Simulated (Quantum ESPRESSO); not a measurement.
# Structure of SrNbO₃

SrNbO₃, cubic, space group Pm3̄m (No. 221); a = 3.984 Å. Cell and atoms were relaxed with LDA in Quantum ESPRESSO.

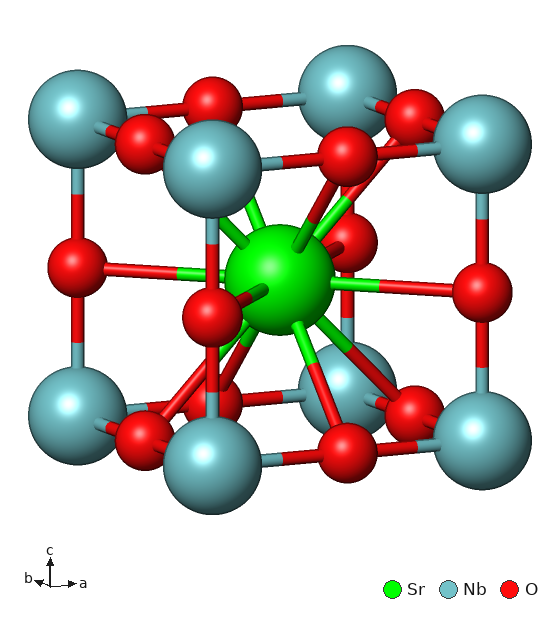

An atom on a face belongs half to this cell, one on an edge a quarter and one at a corner an eighth, since the neighbouring cells share it. That gives:

| element | place | drawn | share of each | atoms |
| --- | --- | --- | --- | --- |
| Sr | inside | 1 | 1 | 1 |
| Nb | at a corner | 8 | 1/8 | 1 |
| O | on an edge | 12 | 1/4 | 3 |

So the cell holds 1 Sr, 1 Nb and 3 O, which is one formula unit of SrNbO₃.

Its volume is 63.21 Å³ and the atoms in it weigh 228.52 u, so the density is 228.52 × 1.6605 / 63.21 = 6.00 g/cm³.

Cost of the run (Quantum ESPRESSO's pw.x, cell relaxation, LDA, SrNbO3, 5 atoms, k-mesh 6×6×6, cutoff 1142.9 eV): 50 s of wall time on 4 MPI ranks of Arm Neoverse V2, shared host.

[This study's Quantum ESPRESSO runs used version 7.5.]
